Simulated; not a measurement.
## Al$_{6}$C: a changed input and its effect

System: Al$_{6}$C (slab, 7 atoms in the cell).
Method of run 1: DFT, PBEsol, plane waves, PAW, no spin polarisation.

The structure derives from an entry of the Crystallography Open Database. Text and figures count atoms from 1; the logs count them from 0 in places.

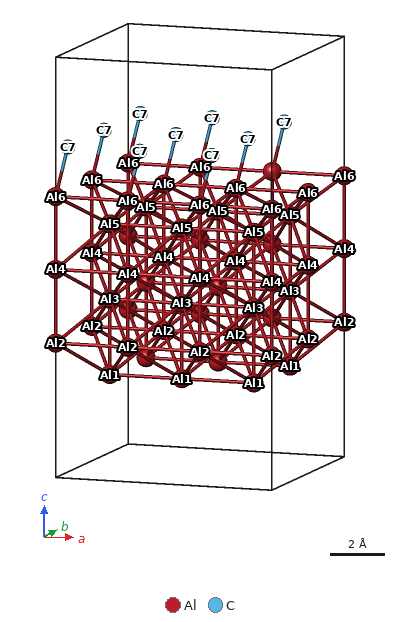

The structure (ball-and-stick view of the 3 × 2 repeat of the cell, with the vacuum cut short, seen slightly off an axis; atoms are numbered from 1 in the order of the input).

**Input file, run 1**
```yaml
crystal:
  lattice:
    - [2.8394270062, 0.0, 0.0]
    - [0.0, 4.0155561815, 0.0]
    - [0.0, 0.0, 26.0985675155]
  atoms:
    - { symbol: Al, position: [0.5, 0.5, 0.3256883733] }
    - { symbol: Al, position: [0.0, 0.0, 0.3800865123] }
    - { symbol: Al, position: [0.5, 0.5, 0.4344846513] }
    - { symbol: Al, position: [0.0, 0.0, 0.4863154513] }
    - { symbol: Al, position: [0.5, 0.5, 0.5431153423] }
    - { symbol: Al, position: [0.0, 0.0, 0.5914115853] }
    - { symbol: C, position: [0.1666666667, 0.0, 0.6639236253] }
basis:
  ecutwfc: 420
  ecutrho_ratio: 8
kpoints:
  mp_grid: { grid: [10, 7, 1] }
hamiltonian:
  xc: pbesol
scf:
  occupations: { method: gaussian, width: 0.1 }
output:
  forces: true
  eigenvalues: true
efield:
  axis: 3
  dipole_correction: true
  ramp_width: 0.04
```

Launched with:
```bash
dft run input.yaml --threads 1 --pin off --max-ram 2560MiB --backend cpu --events-out ev --progress --plain --runs-dir out
```

Hardware: 1 thread of Intel Xeon @ 2.50GHz (Skylake/Cascade Lake), 189 GiB of memory available, shared host.

**Output, shortened to warnings, some set-up lines, iterations and results (run 1)**
```
Basis set: ecut = 420 eV, 5863 PW (Γ), exchange–correlation on 54×80×500 points (8 copies of the dense FFT grid, shifted against one another)
Symmetry: 2 space group operations
k-points: 24 of 70 (time reversal used)
Initial density: superposition of atomic densities (neutral atoms: chi_scale 0, normalization atom), corrected by the library's trained network
[...]
SCF iter   1: F=—  HF=-3387.100229 eV  |F-HF|=—  |Δ(HF+E_count)|=         —  Δρ=1.87e-2  dr2=1.39e1  ethr=1.77e-3  p=-0.231 e·Å  D=-1.40e-1 V/Å  ΔV_dip=3.66 eV  …
SCF iter   2: F=—  HF=-3386.820587 eV  |F-HF|=—  |Δ(HF+E_count)|=   2.80e-1  Δρ=6.84e-3  dr2=1.87e-1  ethr=1.77e-3  p=-0.203 e·Å  D=-1.23e-1 V/Å  ΔV_dip=3.22 eV  …
SCF iter   3: F=—  HF=-3386.795494 eV  |F-HF|=—  |Δ(HF+E_count)|=   2.51e-2  Δρ=2.58e-3  dr2=1.16e-1  ethr=8.48e-4  p=-0.196 e·Å  D=-1.19e-1 V/Å  ΔV_dip=3.10 eV  …
SCF iter   4: F=—  HF=-3386.793767 eV  |F-HF|=—  |Δ(HF+E_count)|=   1.73e-3  Δρ=7.42e-4  dr2=5.21e-3  ethr=5.25e-4  p=-0.191 e·Å  D=-1.16e-1 V/Å  ΔV_dip=3.04 eV  …
SCF iter   5: F=—  HF=-3386.793592 eV  |F-HF|=—  |Δ(HF+E_count)|=   1.74e-4  Δρ=3.54e-4  dr2=6.07e-4  ethr=2.37e-5  p=-0.189 e·Å  D=-1.15e-1 V/Å  ΔV_dip=3.00 eV  …
SCF iter   6: F=—  HF=-3386.793611 eV  |F-HF|=—  |Δ(HF+E_count)|=   1.86e-5  Δρ=1.37e-4  dr2=1.53e-4  ethr=2.76e-6  p=-0.188 e·Å  D=-1.14e-1 V/Å  ΔV_dip=2.98 eV  …
SCF iter   7: F=—  HF=-3386.793611 eV  |F-HF|=—  |Δ(HF+E_count)|=   3.98e-8  Δρ=4.35e-5  dr2=2.50e-5  ethr=6.95e-7  p=-0.187 e·Å  D=-1.14e-1 V/Å  ΔV_dip=2.97 eV  …
SCF iter   8: F=—  HF=-3386.793626 eV  |F-HF|=—  |Δ(HF+E_count)|=   1.51e-5  Δρ=1.49e-5  dr2=2.64e-6  ethr=1.14e-7  p=-0.187 e·Å  D=-1.14e-1 V/Å  ΔV_dip=2.96 eV  …
SCF iter   9: F=—  HF=-3386.793627 eV  |F-HF|=—  |Δ(HF+E_count)|=   3.76e-7  Δρ=3.94e-6  dr2=2.18e-7  ethr=1.20e-8  p=-0.187 e·Å  D=-1.14e-1 V/Å  ΔV_dip=2.96 eV  …
SCF iter  10: F=-3386.793627 eV  HF=-3386.793627 eV  |F-HF|=9.22e-9  |Δ(HF+E_count)|=   6.32e-8  Δρ=9.64e-7  dr2=4.06e-9  ethr=4.55e-10  p=-0.187 e·Å  D=-1.14e-1 V/Å  …
SCF 1 converged in 10 iterations: F = -3386.793627 eV  dr2 = 4.06e-9
SCF converged after 10 iterations
Free energy (F): -3386.793627 eV
Harris-Foulkes:  -3386.793627 eV  (|F-HF|=9.22e-9)
Internal energy: -3386.756330 eV  (E = F + TS)
E sigma→0 (E₀):  -3386.774978 eV
Entropy (-TS):   -0.037297 eV (-5.328 meV/atom)
Fermi energy:    -0.798076 eV
Dipole field:    D = -0.113597 V/Å  (p = -0.186809 e·Å, saw-weighted, corrected)
Work function:   Φ+ = 7.1258 eV   Φ− = 4.1611 eV
Levels:          The Fermi level and band energies are counted from a zero that moves with the ramp; work functions are not
--- Per-component energies (eV) ---
  E_band       = -110.996969
  E_kinetic    = 207.970534
  E_local      = -6054.446571  (includes V_loc(G=0)·N_el)
  E_nonlocal   = 92.058920
  E_hartree    = 2946.929273
  E_xc         = -276.720047
  E_vxc        = -224.353449  (∫ρ·V_xc dr)
  E_paw        = -2821.974092  (= ΣΔE_a)
  E_vpaw       = -26.261905  (= ΣTr[D̂ρ^β])
  E_aug_tail   = -0.000000  (compensation charges beyond the density's cutoff)
  E_efield     = 0.010610  (sawtooth field / dipole correction)
  E_vefield    = 0.179146  (∫n·V_field dr)
  E_ewald      = 2519.279109
  E_core_change = 0.135935  (= ΣΔE_core)
  E_smearing   = -0.037297  (= −TS)
  E_closure    = 0.000000  (closes the sum)
  Σ components = -3386.793627   (vs F -3386.793627, Δ=0.00e0)
--- Forces (eV/Å), atoms counted from 1 ---
  atom   1  Al     0.00673443     0.00000000     0.19204670
  atom   2  Al     0.00789974     0.00000000    -0.30447714
  atom   3  Al     0.01985630     0.00000000    -0.09997330
  atom   4  Al    -0.05129952     0.00000000    -0.08010770
  atom   5  Al    -0.02067386     0.00000000    -0.06571071
  atom   6  Al    -0.56452394     0.00000000     0.35191438
  atom   7  C      0.60200974     0.00000000     0.00630349
  max |Σ_I F_I| component: 4.28e-6 eV/Å
```

The input of run 2 differs as follows (lines with − go, lines with + come):
```diff
-    - { symbol: C, position: [0.1666666667, 0.0, 0.6639236253] }
+    - { symbol: C, position: [0.3333333333, 0.0, 0.653095823] }
+  n_extra_bands: 8
+  mixing: { algorithm: anderson, beta: 0.5, ndim: 16 }
```

Predict how the results change.

With the same functional and potentials, run 2 lies 77.2 meV per atom lower. The largest force goes from 0.665 to 1.901 eV/Å. The SCF takes 11 iterations against 10.

**Output, shortened to warnings, some set-up lines, iterations and results (run 2)**
```
Basis set: ecut = 420 eV, 5863 PW (Γ), exchange–correlation on 54×80×500 points (8 copies of the dense FFT grid, shifted against one another)
Symmetry: 2 space group operations
k-points: 24 of 70 (time reversal used)
Initial density: superposition of atomic densities (neutral atoms: chi_scale 0, normalization atom), corrected by the library's trained network
[...]
SCF iter   1: F=—  HF=-3387.657030 eV  |F-HF|=—  |Δ(HF+E_count)|=         —  Δρ=1.91e-2  dr2=1.46e1  ethr=1.77e-3  p=-0.237 e·Å  D=-1.44e-1 V/Å  ΔV_dip=3.75 eV  …
SCF iter   2: F=—  HF=-3387.380653 eV  |F-HF|=—  |Δ(HF+E_count)|=   2.76e-1  Δρ=8.08e-3  dr2=1.65e0  ethr=1.77e-3  p=-0.211 e·Å  D=-1.28e-1 V/Å  ΔV_dip=3.35 eV  …
SCF iter   3: F=—  HF=-3387.337851 eV  |F-HF|=—  |Δ(HF+E_count)|=   4.28e-2  Δρ=2.52e-3  dr2=7.62e-2  ethr=1.77e-3  p=-0.192 e·Å  D=-1.17e-1 V/Å  ΔV_dip=3.05 eV  …
SCF iter   4: F=—  HF=-3387.334932 eV  |F-HF|=—  |Δ(HF+E_count)|=   2.92e-3  Δρ=1.81e-3  dr2=6.39e-2  ethr=3.46e-4  p=-0.188 e·Å  D=-1.14e-1 V/Å  ΔV_dip=2.98 eV  …
SCF iter   5: F=—  HF=-3387.334527 eV  |F-HF|=—  |Δ(HF+E_count)|=   4.05e-4  Δρ=9.01e-4  dr2=2.79e-2  ethr=2.91e-4  p=-0.184 e·Å  D=-1.12e-1 V/Å  ΔV_dip=2.92 eV  …
SCF iter   6: F=—  HF=-3387.334100 eV  |F-HF|=—  |Δ(HF+E_count)|=   4.27e-4  Δρ=2.20e-4  dr2=4.30e-4  ethr=1.27e-4  p=-0.181 e·Å  D=-1.10e-1 V/Å  ΔV_dip=2.88 eV  …
SCF iter   7: F=—  HF=-3387.334093 eV  |F-HF|=—  |Δ(HF+E_count)|=   6.50e-6  Δρ=1.53e-4  dr2=5.14e-4  ethr=1.95e-6  p=-0.180 e·Å  D=-1.10e-1 V/Å  ΔV_dip=2.86 eV  …
SCF iter   8: F=—  HF=-3387.334081 eV  |F-HF|=—  |Δ(HF+E_count)|=   1.28e-5  Δρ=3.85e-5  dr2=1.42e-5  ethr=1.95e-6  p=-0.181 e·Å  D=-1.10e-1 V/Å  ΔV_dip=2.87 eV  …
SCF iter   9: F=—  HF=-3387.334092 eV  |F-HF|=—  |Δ(HF+E_count)|=   1.09e-5  Δρ=1.42e-5  dr2=2.92e-6  ethr=6.44e-8  p=-0.181 e·Å  D=-1.10e-1 V/Å  ΔV_dip=2.87 eV  …
SCF iter  10: F=—  HF=-3387.334092 eV  |F-HF|=—  |Δ(HF+E_count)|=   1.88e-7  Δρ=4.17e-6  dr2=3.83e-7  ethr=1.33e-8  p=-0.180 e·Å  D=-1.10e-1 V/Å  ΔV_dip=2.86 eV  …
SCF iter  11: F=-3387.334092 eV  HF=-3387.334092 eV  |F-HF|=5.75e-9  |Δ(HF+E_count)|=   4.00e-8  Δρ=1.24e-6  dr2=2.15e-8  ethr=4.55e-10  p=-0.180 e·Å  D=-1.10e-1 V/Å  …
SCF 1 converged in 11 iterations: F = -3387.334092 eV  dr2 = 2.15e-8
SCF converged after 11 iterations
Stability not checked: this state was not tested for a lower state beside it, because the mixer in use, unlike msr1, does not test its closes by its own steps (another_mixer; see scf.mixing.algorithm and scf.lower_state_search)
Free energy (F): -3387.334092 eV
Harris-Foulkes:  -3387.334092 eV  (|F-HF|=5.75e-9)
Internal energy: -3387.307123 eV  (E = F + TS)
E sigma→0 (E₀):  -3387.320607 eV
Entropy (-TS):   -0.026969 eV (-3.853 meV/atom)
Fermi energy:    -0.736265 eV
Dipole field:    D = -0.109679 V/Å  (p = -0.180366 e·Å, saw-weighted, corrected)
Work function:   Φ+ = 6.9444 eV   Φ− = 4.0819 eV
Levels:          The Fermi level and band energies are counted from a zero that moves with the ramp; work functions are not
--- Per-component energies (eV) ---
  E_band       = -111.025469
  E_kinetic    = 210.542384
  E_local      = -6251.739833  (includes V_loc(G=0)·N_el)
  E_nonlocal   = 91.931567
  E_hartree    = 3045.012882
  E_xc         = -277.703369
  E_vxc        = -225.654674  (∫ρ·V_xc dr)
  E_paw        = -2822.200363  (= ΣΔE_a)
  E_vpaw       = -26.518032  (= ΣTr[D̂ρ^β])
  E_aug_tail   = -0.000000  (compensation charges beyond the density's cutoff)
  E_efield     = 0.009891  (sawtooth field / dipole correction)
  E_vefield    = 0.389221  (∫n·V_field dr)
  E_ewald      = 2616.703785
  E_core_change = 0.135935  (= ΣΔE_core)
  E_smearing   = -0.026969  (= −TS)
  E_closure    = 0.000000  (closes the sum)
  Σ components = -3387.334092   (vs F -3387.334092, Δ=0.00e0)
--- Forces (eV/Å), atoms counted from 1 ---
  atom   1  Al    -0.00234029     0.00000000     0.25374886
  atom   2  Al     0.00084390     0.00000000    -0.28375461
  atom   3  Al    -0.01972589     0.00000000    -0.09641785
  atom   4  Al    -0.03916952     0.00000000    -0.05301814
  atom   5  Al    -0.08302581     0.00000000     0.06770936
  atom   6  Al    -1.75749231     0.00000000     0.11349314
  atom   7  C      1.90090584     0.00000000    -0.00177607
  max |Σ_I F_I| component: 1.53e-5 eV/Å
```

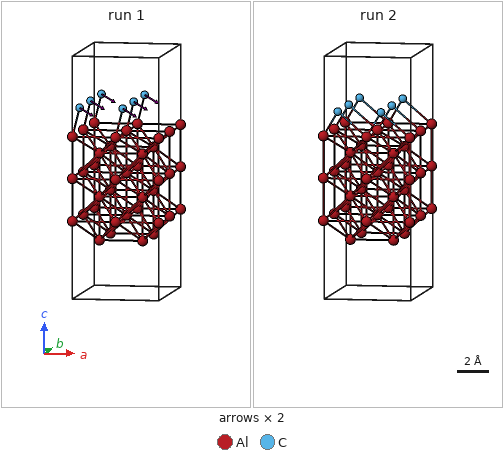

The two input geometries at one scale (ball-and-stick view of the 2 × 2 repeat of the cell, with the vacuum cut short, seen slightly off an axis). The pink arrows on the first give the shifts of the atoms relative to the cell, magnified 2 times. The C atom moves most: 0.55 Å. Al stays in place. The lattice vectors keep their values. Among the contacts that change: Al–C 3.030 → 2.485 Å, Al–C 1.951 → 1.867 Å.

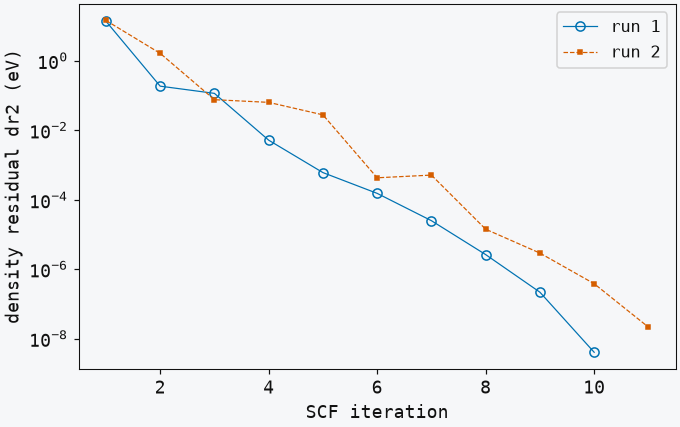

Convergence of the two runs: density residual dr2 against the SCF iteration. Run 1 takes 10 iterations in all, and run 2 takes 11.

**The two runs side by side**

| quantity | run 1 | run 2 |
| --- | --- | --- |
| outcome | converged | converged |
| free energy per atom (eV) | −483.8277 | −483.9049 |
| energy per atom, smearing taken to zero (eV) | −483.8250 | −483.9029 |
| gap on the mesh (eV) | 0.00 | 0.00 |
| largest force (eV/Å) | 0.665 | 1.901 |
| SCF iterations | 10 | 11 |
| irreducible k-points | 24 | 24 |
| plane waves at Γ | 5863 | 5863 |
| wall time (shared host) | 34 s | 35 s |
